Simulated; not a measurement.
**SiGeNH (singlet): correlated methods under varied settings**

Aim: run SiGeNH (singlet) at one geometry under a spread of methods and options, and see what each costs and gives.

The runs use an electronic-structure code, Gaussian basis; the settings change from run to run.

19 further runs of the same task are left out: 11 that didn't finish, 8 set aside as unsound or not needed.

## Step 1: What is computed

The geometry is a PBE0/def2-TZVP stationary point (not a proven minimum). No spin-orbit coupling is included. The filled d shell of Ge may be among the frozen orbitals whatever the setting's name suggests; the logs give the count.

4 atoms, charge 0, spin multiplicity 1.

Atoms are counted from 1 here; the program's logs count them from 0.

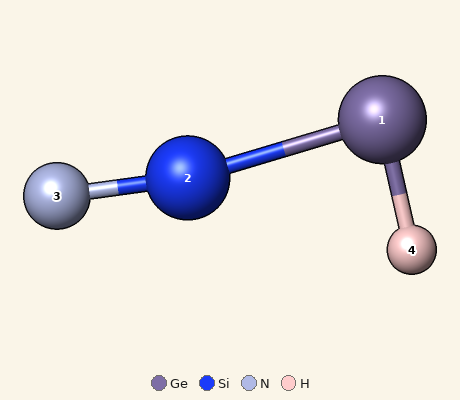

The structure; germanium purple, silicon blue, nitrogen light blue, hydrogen pink; atoms are numbered from 1 in the order of the file.

## Step 2: CISD/cc-pVDZ

Contents of in.yaml:

```yaml
crystal:
  periodic: [false, false, false]
  atoms:
    - {symbol: Ge, position_ang: [0.000000, -0.042164, 1.069525]}
    - {symbol: Si, position_ang: [0.000000, 0.088185, -1.349461]}
    - {symbol: N, position_ang: [0.000000, -0.069735, -2.915733]}
    - {symbol: H, position_ang: [0.000000, 1.550544, 1.041546]}
basis:
  gaussian: {orbitals: cc-pVDZ, point_charges: [{charge: 1.00, position_ang: [3.383, -0.178, 0.672]}]}
correlation: {active_space: {ras: {orbitals: [7, 0, 37], electrons: 14, max_holes: 2, max_particles: 2}, fixed_orbitals: true}}
accuracy: high
scf: {lower_state_search: off}
```

On the command line:

```sh
$ dft run in.yaml --threads 1 --pin off --events-out ev --progress --plain --max-ram 2393MiB
```

Output:

```text
Functional definition: HF
  name "HF"
  cite "Fock, Z. Phys. 61, 126 (1930) doi:10.1007/BF01340294"
  parent pbe
  exchange = exact_x
  correlation = 0
these checks for a lower state are left out or cut short: stability, starts, cluster_reference, orbital_swaps, neighbouring_geometries, increment
1307 factors; integrals over basis functions are off by at most 4.4e-9 eV
mean field evaluation 1: about -65819.1741 eV, gradient 5.1e1 eV
mean field evaluation 2: about -65819.1894 eV, gradient 5.1e1 eV
mean field evaluation 4: about -65826.9606 eV, gradient 7.0e0 eV
mean field evaluation 8: about -65827.5089 eV, gradient 8.2e-1 eV
mean field evaluation 16: about -65827.5496 eV, gradient 1.9e-8 eV
mean field -65827.54958755 eV, -2419.1178278267 hartree, gradient 3.7e-8 eV, S^2 0.000000; 0 other end points of the search recorded, 0 dependent functions left out
reference -65827.54958755 eV, -2419.1178278267 hartree; 27, 27 occupied and 37, 37 virtual orbitals, 1307 factors
state -65836.33811738 eV, -2419.4408003411 hartree
Total energy: -65836.33811738 eV, -2419.4408003411 hartree
Checks for a lower state left out: stability, starts, cluster_reference, orbital_swaps, neighbouring_geometries, increment
```

It took 3.1 s on 1 thread of Arm Neoverse V2, shared host.

From the report: 95,572 determinants.

## Step 3: CASSCF(6,6)/6-31G

Contents of in.yaml:

```yaml
crystal:
  periodic: [false, false, false]
  atoms:
    - {symbol: Ge, position_ang: [0.000000, -0.042164, 1.069525]}
    - {symbol: Si, position_ang: [0.000000, 0.088185, -1.349461]}
    - {symbol: N, position_ang: [0.000000, -0.069735, -2.915733]}
    - {symbol: H, position_ang: [0.000000, 1.550544, 1.041546]}
basis:
  gaussian: {orbitals: 6-31G}
correlation: {active_space: {window: {electrons: 6, orbitals: 6}}}
output: {forces: true}
```

The command is unchanged.

Output:

```text
Functional definition: HF
  name "HF"
  cite "Fock, Z. Phys. 61, 126 (1930) doi:10.1007/BF01340294"
  parent pbe
  exchange = exact_x
  correlation = 0
555 factors; integrals over basis functions are off by at most 4.1e-4 eV
mean field evaluation 1: about -65808.1501 eV, gradient 5.5e1 eV
mean field evaluation 2: about -65808.2196 eV, gradient 5.5e1 eV
mean field evaluation 4: about -65817.1697 eV, gradient 6.4e0 eV
mean field evaluation 8: about -65817.5588 eV, gradient 4.5e-1 eV
mean field evaluation 16: about -65817.5716 eV, gradient 1.0e-4 eV
mean field evaluation 32: about -65812.6856 eV, gradient 2.2e-6 eV
mean field evaluation 64: about -65812.6856 eV, gradient 2.4e-6 eV
mean field evaluation 96: about -65816.7800 eV, gradient 8.4e0 eV
mean field evaluation 128: about -65817.4643 eV, gradient 2.0e0 eV
mean field -65817.57164462 eV, -2418.7511451873 hartree, gradient 1.9e-6 eV, S^2 0.000000; 7 other end points of the search recorded, 0 dependent functions left out
reference -65817.57164462 eV, -2418.7511451873 hartree; 27, 27 occupied and 26, 26 virtual orbitals, 555 factors
state -65821.47426926 eV, -2418.8945639976 hartree
the calculation of the forces begins
Total energy: -65821.47426926 eV, -2418.8945639976 hartree
Atom 0 at     0.000000    -0.042164     1.069525 Å, force     0.000000     0.213272     0.386472 eV/Å
Atom 1 at     0.000000     0.088185    -1.349461 Å, force    -0.000000     0.144517     3.434704 eV/Å
Atom 2 at     0.000000    -0.069735    -2.915733 Å, force     0.000000    -0.350991    -4.127500 eV/Å
Atom 3 at     0.000000     1.550544     1.041546 Å, force    -0.000000    -0.006798     0.306324 eV/Å
Dipole moment:    -0.000000     0.073223     1.169810 e Å
```

It took 3.9 s on 1 thread of Arm Neoverse V2, shared host.

From the report: 400 determinants; active occupations 1.95, 1.90, 1.88, 0.12, 0.10, 0.05.

## Step 4: MRCISD+Q(relaxed)(6,5)/STO-3G

in.yaml, as its differences from that of step 3:

```diff
@@ -8,4 +8,3 @@
 basis:
-  gaussian: {orbitals: 6-31G}
-correlation: {active_space: {window: {electrons: 6, orbitals: 6}}}
-output: {forces: true}
+  gaussian: {orbitals: STO-3G}
+correlation: {method: fic_mrcisd_q_relaxed, electrons: outside_noble_gas, active_space: {window: {electrons: 6, orbitals: 5}, states: [{multiplicity: 1, weights: [1, 0.5, 0.5, 1]}, {multiplicity: 3, weights: [1]}]}}
```

Launched as before.

Output:

```text
Functional definition: HF
  name "HF"
  cite "Fock, Z. Phys. 61, 126 (1930) doi:10.1007/BF01340294"
  parent pbe
  exchange = exact_x
  correlation = 0
477 factors; integrals over basis functions are off by at most 3.5e-8 eV
mean field evaluation 1: about -65063.9322 eV, gradient 5.1e1 eV
mean field evaluation 2: about -65063.9466 eV, gradient 5.1e1 eV
mean field evaluation 4: about -65074.5182 eV, gradient 8.6e0 eV
mean field evaluation 8: about -65074.9080 eV, gradient 3.4e-1 eV
mean field evaluation 16: about -65074.9109 eV, gradient 2.3e-6 eV
mean field evaluation 32: about -65057.3316 eV, gradient 2.9e0 eV
mean field -65074.91085325 eV, -2391.4588644981 hartree, gradient 2.3e-6 eV, S^2 0.000000; 3 other end points of the search recorded, 0 dependent functions left out; unrestricted orbitals would lower it
reference -65074.91085325 eV, -2391.4588644981 hartree; 27, 27 occupied and 6, 6 virtual orbitals, 477 factors
state -65076.62833554 eV, -2391.5219808080 hartree
state -65074.66307975 eV, -2391.4497589901 hartree
state -65074.35952258 eV, -2391.4386034699 hartree
state -65073.16453763 eV, -2391.3946885826 hartree
contracted CI cycle   1: correlation -0.00000000 eV, -0.0000000000 hartree, residual 1.13e1 eV
contracted CI cycle   2: correlation -3.38437788 eV, -0.1243735931 hartree, residual 3.58e0 eV
contracted CI cycle   3: correlation -3.75383103 eV, -0.1379507460 hartree, residual 2.36e0 eV
contracted CI cycle   4: correlation -3.95491657 eV, -0.1453405033 hartree, residual 1.22e0 eV
contracted CI cycle   5: correlation -4.01290343 eV, -0.1474714810 hartree, residual 7.72e-1 eV
contracted CI cycle   6: correlation -4.02983170 eV, -0.1480935834 hartree, residual 3.56e-1 eV
contracted CI cycle   7: correlation -4.03377536 eV, -0.1482385101 hartree, residual 1.71e-1 eV
contracted CI cycle   8: correlation -4.03452277 eV, -0.1482659770 hartree, residual 7.66e-2 eV
contracted CI cycle   9: correlation -4.03468180 eV, -0.1482718213 hartree, residual 3.43e-2 eV
contracted CI cycle  10: correlation -4.03471129 eV, -0.1482729050 hartree, residual 1.83e-2 eV
contracted CI cycle  11: correlation -4.03472027 eV, -0.1482732350 hartree, residual 8.67e-3 eV
contracted CI cycle  12: correlation -4.03472227 eV, -0.1482733086 hartree, residual 4.46e-3 eV
contracted CI cycle  13: correlation -4.03472276 eV, -0.1482733266 hartree, residual 1.86e-3 eV
contracted CI cycle  14: correlation -4.03472286 eV, -0.1482733302 hartree, residual 7.50e-4 eV
state -65076.62833554 eV, -2391.5219808080 hartree; corrected -65081.48009431 eV, -2391.7002796542 hartree
contracted CI cycle   1: correlation -0.00000000 eV, -0.0000000000 hartree, residual 1.15e1 eV
contracted CI cycle   2: correlation -3.20972664 eV, -0.1179552785 hartree, residual 3.70e0 eV
contracted CI cycle   3: correlation -3.64291458 eV, -0.1338746416 hartree, residual 1.73e0 eV
contracted CI cycle   4: correlation -3.73622210 eV, -0.1373036297 hartree, residual 9.63e-1 eV
contracted CI cycle   5: correlation -3.76276617 eV, -0.1382791062 hartree, residual 5.45e-1 eV
contracted CI cycle   6: correlation -3.77157278 eV, -0.1386027433 hartree, residual 2.50e-1 eV
contracted CI cycle   7: correlation -3.77338180 eV, -0.1386692233 hartree, residual 1.11e-1 eV
contracted CI cycle   8: correlation -3.77377023 eV, -0.1386834980 hartree, residual 4.66e-2 eV
contracted CI cycle   9: correlation -3.77385011 eV, -0.1386864335 hartree, residual 2.43e-2 eV
contracted CI cycle  10: correlation -3.77387415 eV, -0.1386873171 hartree, residual 1.42e-2 eV
contracted CI cycle  11: correlation -3.77388144 eV, -0.1386875850 hartree, residual 8.53e-3 eV
contracted CI cycle  12: correlation -3.77388442 eV, -0.1386876942 hartree, residual 5.95e-3 eV
contracted CI cycle  13: correlation -3.77388546 eV, -0.1386877326 hartree, residual 3.39e-3 eV
contracted CI cycle  14: correlation -3.77388584 eV, -0.1386877467 hartree, residual 1.84e-3 eV
contracted CI cycle  15: correlation -3.77388596 eV, -0.1386877509 hartree, residual 8.84e-4 eV
contracted CI cycle  16: correlation -3.77388598 eV, -0.1386877518 hartree, residual 3.66e-4 eV
state -65074.66307975 eV, -2391.4497589901 hartree; corrected -65079.06896399 eV, -2391.6116722495 hartree
contracted CI cycle   1: correlation 0.00000000 eV, 0.0000000000 hartree, residual 1.15e1 eV
contracted CI cycle   2: correlation -3.56340110 eV, -0.1309525751 hartree, residual 3.26e0 eV
contracted CI cycle   3: correlation -3.94115695 eV, -0.1448348464 hartree, residual 1.47e0 eV
contracted CI cycle   4: correlation -3.99748994 eV, -0.1469050458 hartree, residual 8.38e-1 eV
contracted CI cycle   5: correlation -4.02110282 eV, -0.1477728029 hartree, residual 4.14e-1 eV
contracted CI cycle   6: correlation -4.02619693 eV, -0.1479600081 hartree, residual 1.97e-1 eV
contracted CI cycle   7: correlation -4.02732263 eV, -0.1480013768 hartree, residual 8.92e-2 eV
contracted CI cycle   8: correlation -4.02764824 eV, -0.1480133428 hartree, residual 5.10e-2 eV
contracted CI cycle   9: correlation -4.02776198 eV, -0.1480175228 hartree, residual 3.28e-2 eV
contracted CI cycle  10: correlation -4.02781486 eV, -0.1480194661 hartree, residual 2.42e-2 eV
contracted CI cycle  11: correlation -4.02783533 eV, -0.1480202184 hartree, residual 1.49e-2 eV
contracted CI cycle  12: correlation -4.02784356 eV, -0.1480205205 hartree, residual 9.68e-3 eV
contracted CI cycle  13: correlation -4.02784638 eV, -0.1480206242 hartree, residual 5.04e-3 eV
contracted CI cycle  14: correlation -4.02784723 eV, -0.1480206556 hartree, residual 2.51e-3 eV
contracted CI cycle  15: correlation -4.02784742 eV, -0.1480206623 hartree, residual 1.08e-3 eV
contracted CI cycle  16: correlation -4.02784745 eV, -0.1480206635 hartree, residual 4.34e-4 eV
state -65074.35952258 eV, -2391.4386034699 hartree; corrected -65079.16237402 eV, -2391.6151050047 hartree
contracted CI cycle   1: correlation -0.00000000 eV, -0.0000000000 hartree, residual 1.17e1 eV
contracted CI cycle   2: correlation -4.16634711 eV, -0.1531104323 hartree, residual 4.42e0 eV
contracted CI cycle   3: correlation -4.85847795 eV, -0.1785457716 hartree, residual 3.49e0 eV
contracted CI cycle   4: correlation -5.65682615 eV, -0.2078845266 hartree, residual 3.57e0 eV
contracted CI cycle   5: correlation -3.53862801 eV, -0.1300421808 hartree, residual 4.30e0 eV
contracted CI cycle   6: correlation -4.07155119 eV, -0.1496267465 hartree, residual 2.38e0 eV
contracted CI cycle   7: correlation -4.22833036 eV, -0.1553882746 hartree, residual 1.27e0 eV
contracted CI cycle   8: correlation -4.29697752 eV, -0.1579110112 hartree, residual 6.59e-1 eV
contracted CI cycle   9: correlation -4.31575797 eV, -0.1586011801 hartree, residual 5.76e-1 eV
contracted CI cycle  10: correlation -3.45271775 eV, -0.1268850371 hartree, residual 7.59e0 eV
contracted CI cycle  11: correlation -4.29333255 eV, -0.1577770612 hartree, residual 7.94e-1 eV
contracted CI cycle  12: correlation -4.30895646 eV, -0.1583512291 hartree, residual 3.98e-1 eV
contracted CI cycle  13: correlation -4.35046064 eV, -0.1598764796 hartree, residual 1.32e0 eV
contracted CI cycle  14: correlation -4.27111885 eV, -0.1569607227 hartree, residual 1.23e0 eV
contracted CI cycle  15: correlation -4.30225036 eV, -0.1581047845 hartree, residual 4.33e-1 eV
contracted CI cycle  16: correlation -4.30742823 eV, -0.1582950677 hartree, residual 2.13e-1 eV
contracted CI cycle  17: correlation -4.30910761 eV, -0.1583567839 hartree, residual 1.14e-1 eV
contracted CI cycle  18: correlation -4.31042635 eV, -0.1584052468 hartree, residual 2.09e-1 eV
contracted CI cycle  19: correlation -4.30716995 eV, -0.1582855761 hartree, residual 3.12e-1 eV
contracted CI cycle  20: correlation -4.30857982 eV, -0.1583373880 hartree, residual 6.63e-2 eV
contracted CI cycle  21: correlation -4.30872992 eV, -0.1583429041 hartree, residual 4.04e-2 eV
contracted CI cycle  22: correlation -4.30879244 eV, -0.1583452015 hartree, residual 2.48e-2 eV
contracted CI cycle  23: correlation -4.30885564 eV, -0.1583475242 hartree, residual 4.51e-2 eV
contracted CI cycle  24: correlation -4.30863899 eV, -0.1583395623 hartree, residual 9.93e-2 eV
contracted CI cycle  25: correlation -4.30877571 eV, -0.1583445869 hartree, residual 1.97e-2 eV
contracted CI cycle  26: correlation -4.30878723 eV, -0.1583450102 hartree, residual 9.66e-3 eV
contracted CI cycle  27: correlation -4.30879077 eV, -0.1583451401 hartree, residual 6.49e-3 eV
contracted CI cycle  28: correlation -4.30879301 eV, -0.1583452227 hartree, residual 7.10e-3 eV
contracted CI cycle  29: correlation -4.30877905 eV, -0.1583447096 hartree, residual 3.63e-2 eV
contracted CI cycle  30: correlation -4.30878969 eV, -0.1583451005 hartree, residual 5.17e-3 eV
contracted CI cycle  31: correlation -4.30879047 eV, -0.1583451293 hartree, residual 2.67e-3 eV
contracted CI cycle  32: correlation -4.30879074 eV, -0.1583451391 hartree, residual 1.41e-3 eV
contracted CI cycle  33: correlation -4.30879086 eV, -0.1583451434 hartree, residual 1.58e-3 eV
contracted CI cycle  34: correlation -4.30879197 eV, -0.1583451842 hartree, residual 1.58e-2 eV
contracted CI cycle  35: correlation -4.30879070 eV, -0.1583451375 hartree, residual 1.22e-3 eV
contracted CI cycle  36: correlation -4.30879074 eV, -0.1583451391 hartree, residual 4.87e-4 eV
contracted CI cycle  37: correlation -4.30879075 eV, -0.1583451394 hartree, residual 3.52e-4 eV
contracted CI cycle  38: correlation -4.30879075 eV, -0.1583451396 hartree, residual 3.01e-4 eV
contracted CI cycle  39: correlation -4.30879063 eV, -0.1583451350 hartree, residual 7.35e-3 eV
contracted CI cycle  40: correlation -4.30879075 eV, -0.1583451393 hartree, residual 3.23e-4 eV
contracted CI cycle  41: correlation -4.30879075 eV, -0.1583451394 hartree, residual 1.54e-4 eV
contracted CI cycle  42: correlation -4.30879075 eV, -0.1583451395 hartree, residual 7.10e-5 eV
state -65073.16453763 eV, -2391.3946885826 hartree; corrected -65078.22169155 eV, -2391.5805355616 hartree
state -65075.57683497 eV, -2391.4833388749 hartree
contracted CI cycle   1: correlation 0.00000000 eV, 0.0000000000 hartree, residual 1.04e1 eV
contracted CI cycle   2: correlation -2.84535886 eV, -0.1045650095 hartree, residual 2.59e0 eV
contracted CI cycle   3: correlation -3.05291846 eV, -0.1121926842 hartree, residual 1.20e0 eV
contracted CI cycle   4: correlation -3.09521888 eV, -0.1137471960 hartree, residual 5.32e-1 eV
contracted CI cycle   5: correlation -3.10661179 eV, -0.1141658774 hartree, residual 2.68e-1 eV
contracted CI cycle   6: correlation -3.11024646 eV, -0.1142994492 hartree, residual 1.49e-1 eV
contracted CI cycle   7: correlation -3.11108919 eV, -0.1143304191 hartree, residual 8.92e-2 eV
contracted CI cycle   8: correlation -3.11136110 eV, -0.1143404116 hartree, residual 4.70e-2 eV
contracted CI cycle   9: correlation -3.11143902 eV, -0.1143432750 hartree, residual 2.36e-2 eV
contracted CI cycle  10: correlation -3.11145950 eV, -0.1143440276 hartree, residual 1.04e-2 eV
contracted CI cycle  11: correlation -3.11146347 eV, -0.1143441737 hartree, residual 4.21e-3 eV
contracted CI cycle  12: correlation -3.11146411 eV, -0.1143441971 hartree, residual 2.25e-3 eV
contracted CI cycle  13: correlation -3.11146427 eV, -0.1143442028 hartree, residual 1.10e-3 eV
state -65075.57683497 eV, -2391.4833388749 hartree; corrected -65079.05939075 eV, -2391.6113204393 hartree
Total energy: -65079.46921140 eV, -2391.6263810705 hartree
```

Wall time 3.4 s (1 thread of Arm Neoverse V2, shared host).

From the report: 52 determinants; active occupations (of the averaged states) 1.87, 1.74, 1.50, 0.74, 0.14.

## Step 5: MP2 on UHF/cc-pVDZ

Contents of in.yaml:

```yaml
crystal:
  periodic: [false, false, false]
  atoms:
    - {symbol: Ge, position_ang: [0.000000, -0.042164, 1.069525]}
    - {symbol: Si, position_ang: [0.000000, 0.088185, -1.349461]}
    - {symbol: N, position_ang: [0.000000, -0.069735, -2.915733]}
    - {symbol: H, position_ang: [0.000000, 1.550544, 1.041546]}
basis:
  gaussian: {orbitals: cc-pVDZ}
magnetization: {spin_polarized: true, initial_magnetization: 0}
correlation: {method: mp2, electrons: valence}
```

Same command.

Output:

```text
Functional definition: HF
  name "HF"
  cite "Fock, Z. Phys. 61, 126 (1930) doi:10.1007/BF01340294"
  parent pbe
  exchange = exact_x
  correlation = 0
693 factors; integrals over basis functions are off by at most 1.1e-3 eV
mean field evaluation 1: about -65818.6615 eV, gradient 3.9e1 eV
mean field evaluation 2: about -65818.6662 eV, gradient 3.9e1 eV
mean field evaluation 4: about -65827.4582 eV, gradient 5.4e0 eV
mean field evaluation 8: about -65827.9593 eV, gradient 2.8e-1 eV
mean field evaluation 16: about -65828.1998 eV, gradient 1.5e0 eV
mean field evaluation 32: about -65828.9305 eV, gradient 2.1e-6 eV
mean field evaluation 64: about -65828.2793 eV, gradient 2.0e-2 eV
mean field evaluation 96: about -65828.5694 eV, gradient 1.8e0 eV
mean field evaluation 128: about -65828.9039 eV, gradient 3.2e-1 eV
mean field evaluation 160: about -65825.4582 eV, gradient 3.7e0 eV
mean field evaluation 192: about -65828.5566 eV, gradient 1.4e0 eV
mean field evaluation 224: about -65825.0471 eV, gradient 9.3e0 eV
mean field evaluation 256: about -65827.9686 eV, gradient 2.1e-2 eV
mean field -65828.93050939 eV, -2419.1685757684 hartree, gradient 2.1e-6 eV, S^2 1.161910; 21 other end points of the search recorded, 0 dependent functions left out
15 core orbitals not correlated: weight in the atoms' cores, before any rotation towards them, 1.000 or more for the frozen orbitals, at most 0.000 for the correlated occupied ones
reference -65828.93050939 eV, -2419.1685757684 hartree; 12, 12 occupied and 37, 37 virtual orbitals, 693 factors
second order -7.87616978 eV of doubles, -0.00000000 eV of singles
Total energy: -65836.80667917 eV, -2419.4580196692 hartree
```

It took 13 s on 1 thread of Arm Neoverse V2, shared host.

From the report: ⟨S²⟩ of the determinant 1.162 (pure singlet: 0.00). The determinant is far from a pure spin state, so its energy mixes those of several spin states (harmless only where they are near-degenerate, as at dissociation).

(Part 1 of 2 ends here.)
